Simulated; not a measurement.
# In$_{7}$As$_{7}$H$_{20}$: single-point calculation

- system: In$_{7}$As$_{7}$H$_{20}$ (In7As7 zinc blende off sphere)
- method: RKS PBE0-D4/def2-SVP

The geometry comes from this level: PBE-D4/def2-SVP. Figures and captions count atoms from 1; the log counts them from 0 in places.

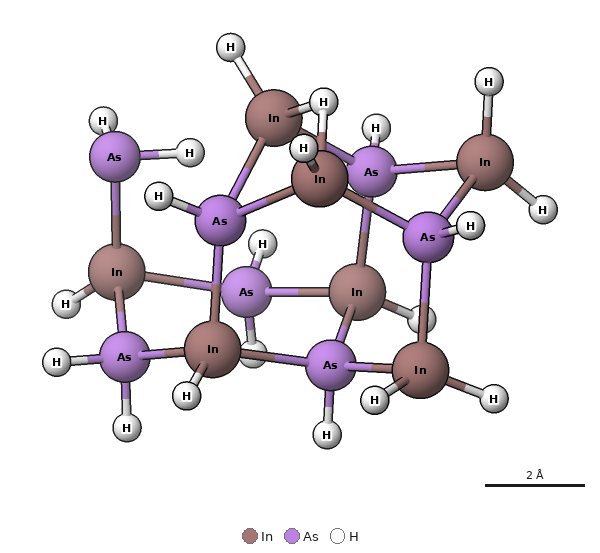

Figure 1. The structure (ball-and-stick view, seen at a tilt). Sticks mark near contacts.

### Input
```yaml
crystal:
  periodic: [false, false, false]
  atoms:
    - {symbol: In, position_ang: [0.556665, -4.175424, 0.881605]}
    - {symbol: In, position_ang: [-2.705187, 2.770672, -2.275827]}
    - {symbol: In, position_ang: [0.931384, -0.665075, -2.178211]}
    - {symbol: In, position_ang: [-2.522864, -1.083360, 0.657739]}
    - {symbol: In, position_ang: [0.966737, -0.570715, 3.571797]}
    - {symbol: In, position_ang: [1.260469, 1.970163, 1.538860]}
    - {symbol: In, position_ang: [4.236298, -1.165902, 0.763147]}
    - {symbol: As, position_ang: [-3.812542, 0.603918, -1.033416]}
    - {symbol: As, position_ang: [-0.615470, -2.275034, -0.729340]}
    - {symbol: As, position_ang: [2.190897, -2.375481, 2.090356]}
    - {symbol: As, position_ang: [-0.711462, 1.206314, -3.298665]}
    - {symbol: As, position_ang: [-1.559397, 4.030929, -0.258927]}
    - {symbol: As, position_ang: [2.436302, 0.574670, -0.372875]}
    - {symbol: As, position_ang: [-0.967023, 0.559806, 2.066817]}
    - {symbol: H, position_ang: [1.530970, -5.186616, -0.141012]}
    - {symbol: H, position_ang: [-0.712806, -4.614783, 1.989779]}
    - {symbol: H, position_ang: [-3.759477, 3.353799, -3.531640]}
    - {symbol: H, position_ang: [1.807880, -1.424868, -3.478393]}
    - {symbol: H, position_ang: [-3.657927, -2.000511, 1.601863]}
    - {symbol: H, position_ang: [0.856227, -0.552898, 5.302137]}
    - {symbol: H, position_ang: [2.068687, 0.998248, 3.035161]}
    - {symbol: H, position_ang: [1.406751, 3.664093, 1.845928]}
    - {symbol: H, position_ang: [4.757994, -2.216272, -0.518508]}
    - {symbol: H, position_ang: [5.161410, -0.237614, 1.905166]}
    - {symbol: H, position_ang: [-4.526445, -0.273560, -2.062561]}
    - {symbol: H, position_ang: [-5.080918, 1.058523, -0.311370]}
    - {symbol: H, position_ang: [-1.403018, -3.033946, -1.801193]}
    - {symbol: H, position_ang: [2.872743, -3.167431, 3.209657]}
    - {symbol: H, position_ang: [-1.211516, 0.545412, -4.586008]}
    - {symbol: H, position_ang: [0.247911, 2.170817, -3.997811]}
    - {symbol: H, position_ang: [-0.240217, 3.304890, -0.604703]}
    - {symbol: H, position_ang: [-1.172959, 5.213556, -1.174847]}
    - {symbol: H, position_ang: [3.168148, 1.646044, -1.182940]}
    - {symbol: H, position_ang: [-1.798244, 1.347648, 3.078217]}
basis:
  gaussian: {orbitals: def2-SVP, fitting: {mean_field: def2-universal-jkfit}, initial_orbitals: start.molden}
hamiltonian: {xc: pbe0, dispersion: d4}
scf: {omitted_lower_state_checks: [starts]}
output: {forces: true, orbitals: {seedname: orbitals}}
```

Run on 2 CPU threads and a GPU, shared host.

Launch command:
```bash
dft run in.yaml --threads 2 --pin off --events-out ev --progress --plain --max-ram 32768MiB --backend cuda --devices 0, --max-vram 18GiB
```

### Output
```
Functional definition: PBE0
  name "PBE0"
  cite "Adamo & Barone, J. Chem. Phys. 110, 6158 (1999) doi:10.1063/1.478522"
  cite "Perdew, Burke & Ernzerhof, Phys. Rev. Lett. 77, 3865 (1996) doi:10.1103/PhysRevLett.77.3865"
  parent pbe
  parameter a = 0.25
  parameter kappa = 0.804
  parameter beta = 0.06672455060314922
  exchange = (1 - a)*pbe_x(kappa = kappa, mu = beta*pi^2/3) + a*exact_x
  correlation = pbe_c(beta = beta)
these checks for a lower state are left out or cut short: starts
3748 factors; integrals over basis functions are off by at most 3.6e-1 eV
mean field evaluation 1: about -462333.3830 eV, gradient 1.5e1 eV
mean field evaluation 2: about -462333.9451 eV, gradient 5.7e-1 eV
mean field evaluation 4: about -462333.9615 eV, gradient 2.8e-3 eV
mean field -462333.96146510 eV, -16990.4597026280 hartree, gradient 1.0e-5 eV, S^2 0.000000; 0 other end points of the search recorded, 0 dependent functions left out
the calculation of the forces begins
reference -462333.96155190 eV, -16990.4597058176 hartree; 199, 199 occupied and 307, 307 virtual orbitals, 3748 factors
Total energy: -462335.99020245 eV, -16990.5342573504 hartree
Atom 0 at     0.556665    -4.175424     0.881605 Å, force     0.018377     0.065502    -0.015382 eV/Å
Atom 1 at    -2.705187     2.770672    -2.275827 Å, force     0.016171    -0.069692     0.050098 eV/Å
Atom 2 at     0.931384    -0.665075    -2.178211 Å, force     0.004361    -0.020304     0.055382 eV/Å
Atom 3 at    -2.522864    -1.083360     0.657739 Å, force     0.071719     0.021769     0.003410 eV/Å
Atom 4 at     0.966737    -0.570715     3.571797 Å, force     0.010926     0.042174    -0.077214 eV/Å
Atom 5 at     1.260469     1.970163     1.538860 Å, force    -0.003819    -0.108398     0.057760 eV/Å
Atom 6 at     4.236298    -1.165902     0.763147 Å, force    -0.081189     0.001733    -0.001211 eV/Å
Atom 7 at    -3.812542     0.603918    -1.033416 Å, force    -0.299169    -0.075405    -0.028865 eV/Å
Atom 8 at    -0.615470    -2.275034    -0.729340 Å, force    -0.153942    -0.040068    -0.152864 eV/Å
Atom 9 at     2.190897    -2.375481     2.090356 Å, force     0.051677    -0.051661     0.215801 eV/Å
Atom 10 at    -0.711462     1.206314    -3.298665 Å, force     0.090882     0.054619    -0.302937 eV/Å
Atom 11 at    -1.559397     4.030929    -0.258927 Å, force     0.214747     0.007535    -0.411776 eV/Å
Atom 12 at     2.436302     0.574670    -0.372875 Å, force     0.026986     0.179723    -0.112720 eV/Å
Atom 13 at    -0.967023     0.559806     2.066817 Å, force    -0.017176     0.073344     0.187999 eV/Å
Atom 14 at     1.530970    -5.186616    -0.141012 Å, force    -0.090156     0.074887     0.093297 eV/Å
Atom 15 at    -0.712806    -4.614783     1.989779 Å, force     0.109557     0.027169    -0.090301 eV/Å
Atom 16 at    -3.759477     3.353799    -3.531640 Å, force     0.111873    -0.051893     0.129226 eV/Å
Atom 17 at     1.807880    -1.424868    -3.478393 Å, force    -0.092640     0.081340     0.122234 eV/Å
Atom 18 at    -3.657927    -2.000511     1.601863 Å, force     0.107305     0.092564    -0.102796 eV/Å
Atom 19 at     0.856227    -0.552898     5.302137 Å, force     0.005948    -0.009316    -0.183837 eV/Å
Atom 20 at     2.068687     0.998248     3.035161 Å, force    -0.068354    -0.003655    -0.043975 eV/Å
Atom 21 at     1.406751     3.664093     1.845928 Å, force    -0.018695    -0.170772    -0.046691 eV/Å
Atom 22 at     4.757994    -2.216272    -0.518508 Å, force    -0.027271     0.091841     0.111896 eV/Å
Atom 23 at     5.161410    -0.237614     1.905166 Å, force    -0.068188    -0.083052    -0.098696 eV/Å
Atom 24 at    -4.526445    -0.273560    -2.062561 Å, force     0.150574     0.151196     0.169566 eV/Å
Atom 25 at    -5.080918     1.058523    -0.311370 Å, force     0.240719    -0.069090    -0.109866 eV/Å
Atom 26 at    -1.403018    -3.033946    -1.801193 Å, force     0.141804     0.126834     0.189529 eV/Å
Atom 27 at     2.872743    -3.167431     3.209657 Å, force    -0.114969     0.132635    -0.197446 eV/Å
Atom 28 at    -1.211516     0.545412    -4.586008 Å, force     0.070307     0.108702     0.245417 eV/Å
Atom 29 at     0.247911     2.170817    -3.997811 Å, force    -0.158719    -0.162122     0.143332 eV/Å
Atom 30 at    -0.240217     3.304890    -0.604703 Å, force    -0.207390     0.103240     0.070433 eV/Å
Atom 31 at    -1.172959     5.213556    -1.174847 Å, force    -0.075499    -0.187143     0.177385 eV/Å
Atom 32 at     3.168148     1.646044    -1.182940 Å, force    -0.121286    -0.194203     0.141844 eV/Å
Atom 33 at    -1.798244     1.347648     3.078217 Å, force     0.154525    -0.140035    -0.188032 eV/Å
Dipole moment:    -0.714636     0.533677    -0.526396 e Å
Checks for a lower state left out: starts
```

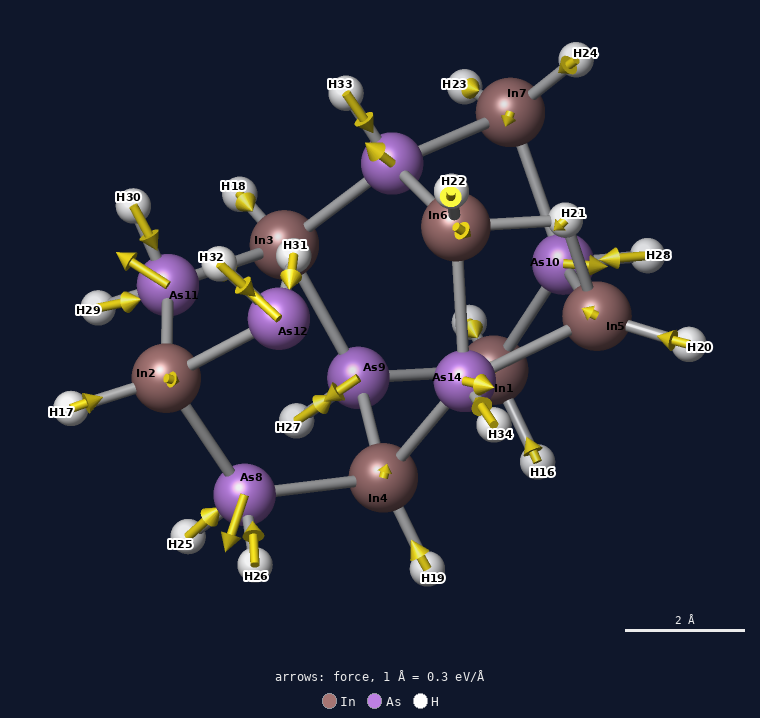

Figure 2. Forces on the atoms as yellow arrows (ball-and-stick view, seen at a tilt; atoms are numbered from 1 in the order of the input). The largest act on As12 (0.46 eV/Å); As11 (0.32 eV/Å); As8 (0.31 eV/Å); H29, H34 (0.28 eV/Å), among others. The geometry is not a stationary point of this energy.

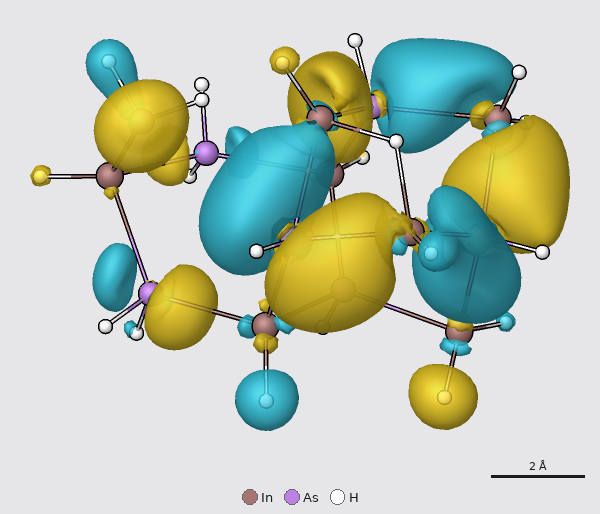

Figure 3. One frontier orbital at ±0.05 Å⁻³ᐟ² (yellow and cyan are the two phases), seen at a tilt. The HOMO, at −6.71 eV. Its weight (Hirshfeld) is mainly on As14 (30 %), As10 (15 %), As13 (10 %) and In5 (10 %).

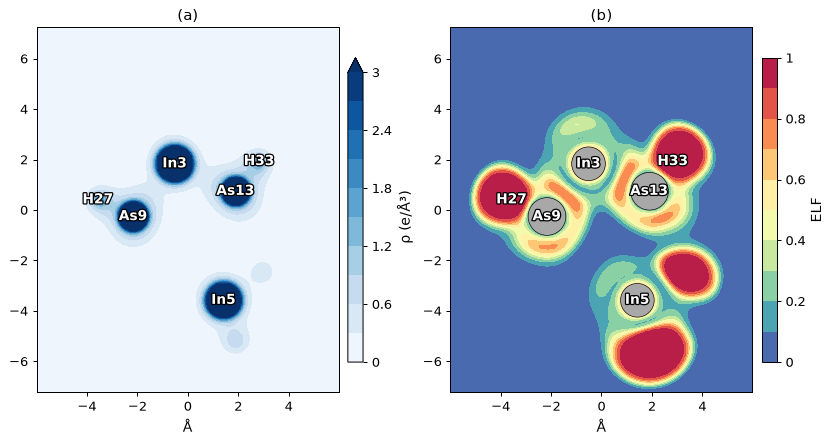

Figure 4. (a) total electron density; (b) electron localisation function on the plane of atoms In3, As9 and H27. Grey discs, where drawn, cover atomic cores. Atoms in the plane: In, As and H. In–As (2.66 Å): ρ is about 0.4 e/Å³ halfway; the ELF peaks at about 0.80 between the atoms, as expected for localised, shared-pair bonding.

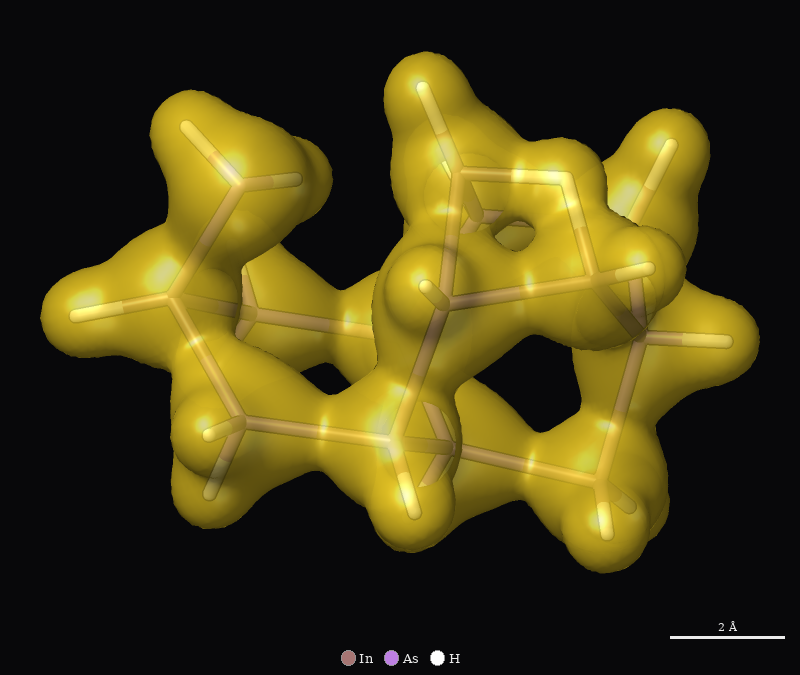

Figure 5. Isosurface of the total electron density at 0.2 e/Å³ (yellow), seen face on. At this value the surface is in one piece. On the grid the lowest density along these lines, outside the cores, is 0.41 e/Å³ (In–As, 2.64 Å), 0.97 e/Å³ (As–H, 1.53 Å), 0.36 e/Å³ (In–As, 2.69 Å) and 0.34 e/Å³ (In–As, 2.73 Å).

### Summary

| quantity | value |
| --- | --- |
| outcome | converged |
| total energy | −462335.9902 eV |
| mean-field energy | −462333.9616 eV |
| dispersion energy | −2.0287 eV |
| SCF solution under orbital rotations | stable |
| HOMO | −6.71 eV |
| LUMO | −1.62 eV |
| largest force (length of the vector) | 0.464 eV/Å |
| dipole moment | 4.97 D |
| wall time | 13 s (CPU time 14 s) |
| peak memory | 2.6 GiB |

Hardware: one NVIDIA H100 GPU, with 2 threads of AMD EPYC 7R13. The machine and GPU were shared with other jobs. The program was a development build.
